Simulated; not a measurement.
Geometry relaxation of C2HNO2

C2HNO2, SMILES C#N.O=C=O, computed with RKS PBE0-D4/def2-TZVP.

Figures and captions count atoms from 1; the log counts them from 0 in places.

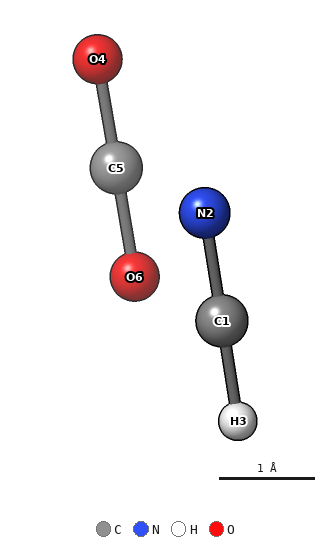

Figure 1. The starting structure (ball-and-stick view, seen at an oblique angle; atoms are numbered from 1 in the order of the input). Bond lengths as drawn: C–H 1.09 Å, C–N 1.17 Å and C–O 1.17 to 1.18 Å.

**Input**
```yaml
crystal:
  periodic: [false, false, false]
  atoms:
    - {symbol: C, position_ang: [-0.127226, 0.008013, -1.712589]}
    - {symbol: N, position_ang: [0.979876, -0.087340, -1.354982]}
    - {symbol: H, position_ang: [-1.160702, 0.096958, -2.038208]}
    - {symbol: O, position_ang: [1.206385, -0.106773, 2.087752]}
    - {symbol: C, position_ang: [0.105449, -0.006103, 1.697508]}
    - {symbol: O, position_ang: [-1.003881, 0.095245, 1.320519]}
basis:
  gaussian: {orbitals: def2-TZVP}
hamiltonian: {xc: pbe0, dispersion: d4}
relax: {f_tol: 0.005, max_steps: 200}
```

Launched with:
```bash
dft run in.yaml --threads 4 --pin off --events-out ev --progress --plain --max-ram 9574MiB
```

**What the program printed**
```
Functional definition: PBE0
  name "PBE0"
  cite "Adamo & Barone, J. Chem. Phys. 110, 6158 (1999) doi:10.1063/1.478522"
  cite "Perdew, Burke & Ernzerhof, Phys. Rev. Lett. 77, 3865 (1996) doi:10.1103/PhysRevLett.77.3865"
  parent pbe
  parameter a = 0.25
  parameter kappa = 0.804
  parameter beta = 0.06672455060314922
  exchange = (1 - a)*pbe_x(kappa = kappa, mu = beta*pi^2/3) + a*exact_x
  correlation = pbe_c(beta = beta)
861 factors; their error is unknown
mean field evaluation 1: about -7662.1771 eV, gradient 6.1e1 eV
mean field evaluation 2: about -7651.8567 eV, gradient 9.5e1 eV
mean field evaluation 4: about -7668.3341 eV, gradient 7.8e0 eV
mean field evaluation 8: about -7668.4399 eV, gradient 3.6e-2 eV
mean field evaluation 16: about -7668.4679 eV, gradient 4.9e-5 eV
mean field -7668.46788168 eV, -281.8109967776 hartree, gradient 4.9e-5 eV, S^2 0.000000; 0 other end points of the search recorded, 0 dependent functions left out
the calculation of the forces begins
reference -7668.46790519 eV, -281.8109976414 hartree; 18, 18 occupied and 143, 143 virtual orbitals, 861 factors
relax step   1: F+E_penalty+E_count = -7668.53894385 eV  Δ(F+E_penalty+E_count) = +0.000e0 eV  max|allowed force component| = 2.425e0 eV/Å  Δτ_max = 0.0000 Å  (28 SCF iters, accepted)
these checks for a lower state are left out or cut short: starts, cluster_reference, orbital_swaps, neighbouring_geometries, increment
861 factors; their error is unknown
mean field -7668.53820143 eV, -281.8135809808 hartree, gradient 1.6e-5 eV, S^2 0.000000; 0 other end points of the search recorded, 0 dependent functions left out
the calculation of the forces begins
reference -7668.53822528 eV, -281.8135818572 hartree; 18, 18 occupied and 143, 143 virtual orbitals, 861 factors
relax step   2: F+E_penalty+E_count = -7668.60372421 eV  Δ(F+E_penalty+E_count) = -6.478e-2 eV  max|allowed force component| = 3.391e-1 eV/Å  Δτ_max = 0.1972 Å  (32 SCF iters, accepted)
these checks for a lower state are left out or cut short: starts, cluster_reference, orbital_swaps, neighbouring_geometries, increment
861 factors; their error is unknown
mean field -7668.53903935 eV, -281.8136117735 hartree, gradient 6.0e-6 eV, S^2 0.000000; 0 other end points of the search recorded, 0 dependent functions left out
the calculation of the forces begins
reference -7668.53906298 eV, -281.8136126422 hartree; 18, 18 occupied and 143, 143 virtual orbitals, 861 factors
relax step   3: F+E_penalty+E_count = -7668.60817299 eV  Δ(F+E_penalty+E_count) = -4.449e-3 eV  max|allowed force component| = 1.938e-1 eV/Å  Δτ_max = 0.1113 Å  (33 SCF iters, accepted)
these checks for a lower state are left out or cut short: starts, cluster_reference, orbital_swaps, neighbouring_geometries, increment
861 factors; their error is unknown
mean field evaluation 32: about -7668.5116 eV, gradient 6.3e-4 eV
mean field -7668.53969453 eV, -281.8136358512 hartree, gradient 8.3e-6 eV, S^2 0.000000; 0 other end points of the search recorded, 0 dependent functions left out
the calculation of the forces begins
reference -7668.53971817 eV, -281.8136367200 hartree; 18, 18 occupied and 143, 143 virtual orbitals, 861 factors
relax step   4: F+E_penalty+E_count = -7668.60881073 eV  Δ(F+E_penalty+E_count) = -6.377e-4 eV  max|allowed force component| = 1.078e-1 eV/Å  Δτ_max = 0.0039 Å  (34 SCF iters, accepted)
these checks for a lower state are left out or cut short: starts, cluster_reference, orbital_swaps, neighbouring_geometries, increment
861 factors; their error is unknown
mean field -7668.54014808 eV, -281.8136525189 hartree, gradient 5.3e-6 eV, S^2 0.000000; 0 other end points of the search recorded, 0 dependent functions left out
the calculation of the forces begins
reference -7668.54017174 eV, -281.8136533883 hartree; 18, 18 occupied and 143, 143 virtual orbitals, 861 factors
relax step   5: F+E_penalty+E_count = -7668.60904560 eV  Δ(F+E_penalty+E_count) = -2.349e-4 eV  max|allowed force component| = 1.523e-2 eV/Å  Δτ_max = 0.0112 Å  (35 SCF iters, accepted)
these checks for a lower state are left out or cut short: starts, cluster_reference, orbital_swaps, neighbouring_geometries, increment
861 factors; their error is unknown
mean field -7668.54016744 eV, -281.8136532304 hartree, gradient 8.3e-6 eV, S^2 0.000000; 0 other end points of the search recorded, 0 dependent functions left out
the calculation of the forces begins
reference -7668.54019111 eV, -281.8136540999 hartree; 18, 18 occupied and 143, 143 virtual orbitals, 861 factors
relax step   6: F+E_penalty+E_count = -7668.60905295 eV  Δ(F+E_penalty+E_count) = -7.345e-6 eV  max|allowed force component| = 6.142e-3 eV/Å  Δτ_max = 0.0028 Å  (34 SCF iters, accepted)
these checks for a lower state are left out or cut short: starts, cluster_reference, orbital_swaps, neighbouring_geometries, increment
861 factors; their error is unknown
mean field -7668.54023581 eV, -281.8136557429 hartree, gradient 8.2e-6 eV, S^2 0.000000; 0 other end points of the search recorded, 0 dependent functions left out
the calculation of the forces begins
reference -7668.54025948 eV, -281.8136566126 hartree; 18, 18 occupied and 143, 143 virtual orbitals, 861 factors
relax step   7: F+E_penalty+E_count = -7668.60905710 eV  Δ(F+E_penalty+E_count) = -4.152e-6 eV  max|allowed force component| = 5.359e-3 eV/Å  Δτ_max = 0.0042 Å  (35 SCF iters, accepted)
these checks for a lower state are left out or cut short: starts, cluster_reference, orbital_swaps, neighbouring_geometries, increment
861 factors; their error is unknown
mean field evaluation 64: about -7668.5402 eV, gradient 8.1e-6 eV
mean field -7668.54024138 eV, -281.8136559474 hartree, gradient 8.2e-6 eV, S^2 0.000000; 0 other end points of the search recorded, 0 dependent functions left out
the calculation of the forces begins
reference -7668.54026505 eV, -281.8136568171 hartree; 18, 18 occupied and 143, 143 virtual orbitals, 861 factors
relax step   8: F+E_penalty+E_count = -7668.60905911 eV  Δ(F+E_penalty+E_count) = -2.005e-6 eV  max|allowed force component| = 3.247e-3 eV/Å  Δτ_max = 0.0030 Å  (34 SCF iters, accepted)
these checks for a lower state are left out or cut short: starts, cluster_reference, orbital_swaps, neighbouring_geometries, increment
861 factors; their error is unknown
mean field -7668.54027067 eV, -281.8136570237 hartree, gradient 2.7e-5 eV, S^2 0.000000; 0 other end points of the search recorded, 0 dependent functions left out
the calculation of the forces begins
reference -7668.54029433 eV, -281.8136578933 hartree; 18, 18 occupied and 143, 143 virtual orbitals, 861 factors
relax step   9: F+E_penalty+E_count = -7668.60906290 eV  Δ(F+E_penalty+E_count) = -3.799e-6 eV  max|allowed force component| = 6.259e-3 eV/Å  Δτ_max = 0.0117 Å  (34 SCF iters, accepted)
these checks for a lower state are left out or cut short: starts, cluster_reference, orbital_swaps, neighbouring_geometries, increment
861 factors; their error is unknown
mean field -7668.54021846 eV, -281.8136551050 hartree, gradient 8.1e-6 eV, S^2 0.000000; 0 other end points of the search recorded, 0 dependent functions left out
the calculation of the forces begins
reference -7668.54024211 eV, -281.8136559744 hartree; 18, 18 occupied and 143, 143 virtual orbitals, 861 factors
relax step  10: F+E_penalty+E_count = -7668.60906400 eV  Δ(F+E_penalty+E_count) = -1.097e-6 eV  max|allowed force component| = 4.094e-3 eV/Å  Δτ_max = 0.0040 Å  (34 SCF iters, accepted)
861 factors; their error is unknown
mean field evaluation 96: about -7668.5402 eV, gradient 5.1e-2 eV
```

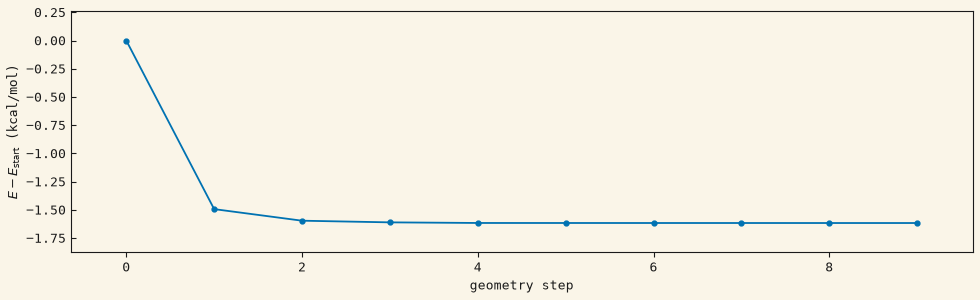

Figure 2. Progress of the relaxation, step by step (the first geometry is step 0 here and step 1 in the log).

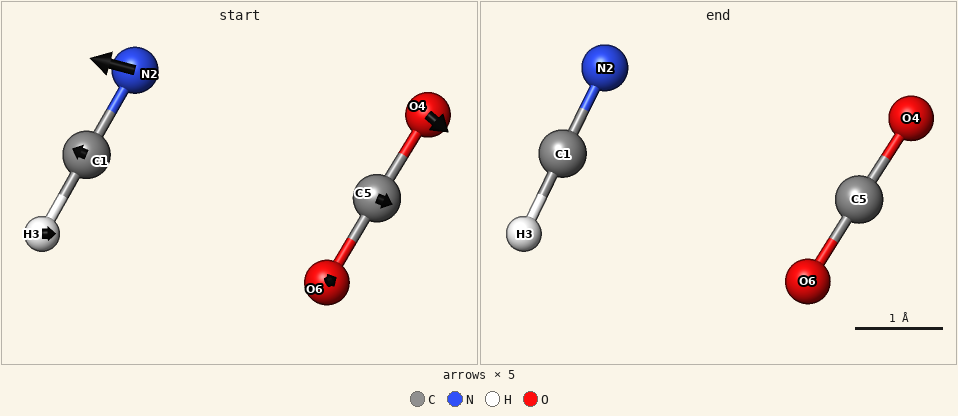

Figure 3. Before (left) and after (right) the relaxation, at one scale (ball-and-stick view, seen at a tilt). The black arrows give the displacements, magnified 5 times. N2 moves most after the best rigid fit: 0.11 Å. By element the largest moves are N 0.11 Å, O 0.06 Å, C 0.04 Å, H 0.03 Å. Among the contacts that change: C1–N2 1.167 → 1.146 Å, C1–H3 1.087 → 1.069 Å, O4–C5 1.172 → 1.155 Å, C5–O6 1.176 → 1.159 Å. The energy falls by 1.62 kcal/mol in 9 geometry steps. The largest force component goes from 2.4 to 0.0041 eV/Å. (Atoms are counted from 1 in the order of the input.)

```
mean field -7668.54021846 eV, -281.8136551050 hartree, gradient 2.7e-5 eV, S^2 0.000000; 1 other end points of the search recorded, 0 dependent functions left out
the calculation of the forces begins
reference -7668.54024211 eV, -281.8136559744 hartree; 18, 18 occupied and 143, 143 virtual orbitals, 861 factors
Total energy: -7668.60908766 eV, -281.8161860015 hartree
Atom 0 at    -0.119839     0.007442    -1.748744 Å, force     0.001553    -0.000105     0.000135 eV/Å
Atom 1 at     0.985626    -0.091541    -1.464395 Å, force    -0.004093     0.000375    -0.001045 eV/Å
Atom 2 at    -1.153113     0.099986    -2.006672 Å, force     0.002720    -0.000288     0.000865 eV/Å
Atom 3 at     1.175002    -0.100383     2.143161 Å, force    -0.001235     0.000120    -0.000052 eV/Å
Atom 4 at     0.098405    -0.005542     1.736315 Å, force     0.002279    -0.000275    -0.000287 eV/Å
Atom 5 at    -0.986179     0.090037     1.340334 Å, force    -0.001224     0.000172     0.000383 eV/Å
Dipole moment:    -0.585773     0.052437    -0.165557 e Å
```

**Trajectory as extended XYZ (Å, eV, eV/Å), 10 frames, from step=1 to step=10**
```
6
Properties=species:S:1:pos:R:3:forces:R:3 step=1 energy=-7668.53894
C    -0.1272    0.0080   -1.7126    1.8171  -0.1568   0.5773
N     0.9799   -0.0873   -1.3550   -2.4249   0.2088  -0.8093
H    -1.1607    0.0970   -2.0382    0.6198  -0.0531   0.1964
O     1.2064   -0.1068    2.0878   -1.8074   0.1655  -0.6312
C     0.1054   -0.0061    1.6975    0.0513  -0.0051   0.0474
O    -1.0039    0.0952    1.3205    1.7441  -0.1593   0.6193
6
Properties=species:S:1:pos:R:3:forces:R:3 step=2 energy=-7668.60372
C    -0.1068    0.0061   -1.8099    0.0211  -0.0020   0.0250
N     1.0078   -0.0906   -1.5501   -0.3391   0.0295  -0.0609
H    -1.1538    0.0967   -2.0466    0.3030  -0.0261   0.0670
O     1.1783   -0.1037    2.1654   -0.0899   0.0084  -0.0425
C     0.0871   -0.0043    1.7978   -0.0443   0.0037   0.0100
O    -1.0128    0.0958    1.4435    0.1492  -0.0135   0.0014
6
Properties=species:S:1:pos:R:3:forces:R:3 step=3 energy=-7668.60817
C    -0.1179    0.0072   -1.7458   -0.1535   0.0131  -0.0435
N     0.9828   -0.0884   -1.4417   -0.0295   0.0026  -0.0078
H    -1.1511    0.0968   -2.0243    0.1813  -0.0155   0.0501
O     1.1795   -0.1037    2.1213    0.1938  -0.0174   0.0669
C     0.0982   -0.0054    1.7331   -0.0098   0.0006   0.0058
O    -0.9915    0.0935    1.3574   -0.1823   0.0166  -0.0715
6
Properties=species:S:1:pos:R:3:forces:R:3 step=4 energy=-7668.60881
C    -0.1189    0.0073   -1.7458   -0.0666   0.0056  -0.0202
N     0.9826   -0.0885   -1.4441   -0.0424   0.0037  -0.0114
H    -1.1508    0.0969   -2.0215    0.1078  -0.0092   0.0301
O     1.1797   -0.1036    2.1248    0.0582  -0.0051   0.0187
C     0.0984   -0.0055    1.7330   -0.0037   0.0001   0.0081
O    -0.9912    0.0933    1.3536   -0.0534   0.0049  -0.0253
6
Properties=species:S:1:pos:R:3:forces:R:3 step=5 energy=-7668.60905
C    -0.1213    0.0075   -1.7512   -0.0132   0.0010  -0.0052
N     0.9797   -0.0885   -1.4495    0.0090  -0.0008   0.0031
H    -1.1505    0.0972   -2.0261    0.0036  -0.0002   0.0021
O     1.1800   -0.1033    2.1360   -0.0084   0.0010  -0.0055
C     0.1001   -0.0056    1.7382   -0.0062   0.0003   0.0048
O    -0.9881    0.0928    1.3526    0.0152  -0.0013   0.0007
6
Properties=species:S:1:pos:R:3:forces:R:3 step=6 energy=-7668.60905
C    -0.1219    0.0075   -1.7515   -0.0014   0.0000  -0.0020
N     0.9793   -0.0887   -1.4503    0.0031  -0.0003   0.0012
H    -1.1510    0.0974   -2.0259   -0.0019   0.0003   0.0006
O     1.1795   -0.1030    2.1387   -0.0023   0.0004  -0.0030
C     0.1006   -0.0057    1.7386   -0.0037   0.0001   0.0044
O    -0.9867    0.0924    1.3505    0.0061  -0.0005  -0.0011
6
Properties=species:S:1:pos:R:3:forces:R:3 step=7 energy=-7668.60906
C    -0.1222    0.0076   -1.7527    0.0054  -0.0006   0.0002
N     0.9795   -0.0891   -1.4534   -0.0032   0.0003  -0.0006
H    -1.1518    0.0979   -2.0252   -0.0020   0.0003   0.0004
O     1.1788   -0.1026    2.1428    0.0013   0.0000  -0.0014
C     0.1009   -0.0057    1.7398   -0.0010  -0.0002   0.0034
O    -0.9852    0.0919    1.3486   -0.0005   0.0001  -0.0022
6
Properties=species:S:1:pos:R:3:forces:R:3 step=8 energy=-7668.60906
C    -0.1220    0.0076   -1.7522    0.0032  -0.0003  -0.0002
N     0.9804   -0.0896   -1.4555   -0.0022   0.0002  -0.0004
H    -1.1522    0.0984   -2.0222   -0.0007   0.0001   0.0006
O     1.1781   -0.1021    2.1437    0.0012   0.0000  -0.0009
C     0.1006   -0.0057    1.7395    0.0008  -0.0003   0.0028
O    -0.9850    0.0914    1.3468   -0.0023   0.0003  -0.0019
6
Properties=species:S:1:pos:R:3:forces:R:3 step=9 energy=-7668.60906
C    -0.1204    0.0075   -1.7505    0.0040  -0.0003   0.0009
N     0.9845   -0.0913   -1.4638   -0.0063   0.0006  -0.0013
H    -1.1531    0.0998   -2.0107    0.0024  -0.0002   0.0009
O     1.1756   -0.1006    2.1446    0.0005   0.0000   0.0002
C     0.0989   -0.0056    1.7380    0.0039  -0.0005   0.0007
O    -0.9857    0.0902    1.3424   -0.0044   0.0005  -0.0013
6
Properties=species:S:1:pos:R:3:forces:R:3 step=10 energy=-7668.60906
C    -0.1198    0.0074   -1.7487    0.0016  -0.0001   0.0001
N     0.9856   -0.0915   -1.4644   -0.0041   0.0004  -0.0010
H    -1.1531    0.1000   -2.0067    0.0027  -0.0003   0.0009
O     1.1750   -0.1004    2.1432   -0.0012   0.0001  -0.0001
C     0.0984   -0.0055    1.7363    0.0023  -0.0003  -0.0003
O    -0.9862    0.0900    1.3403   -0.0012   0.0002   0.0004
```

**Key numbers**

| quantity | value |
| --- | --- |
| outcome | converged |
| total energy | −7668.6091 eV |
| mean-field energy | −7668.5402 eV |
| dispersion energy | −0.0688 eV |
| SCF solution under orbital rotations | stable |
| largest force (length of the vector) at the end | 0.004 eV/Å |
| dipole moment | 2.93 D |
| hardware | 4 threads of Arm Neoverse V1, 23 GiB of memory available, shared host |
| wall time | 15 s (CPU time 55 s) |
| peak memory | 0.28 GiB |
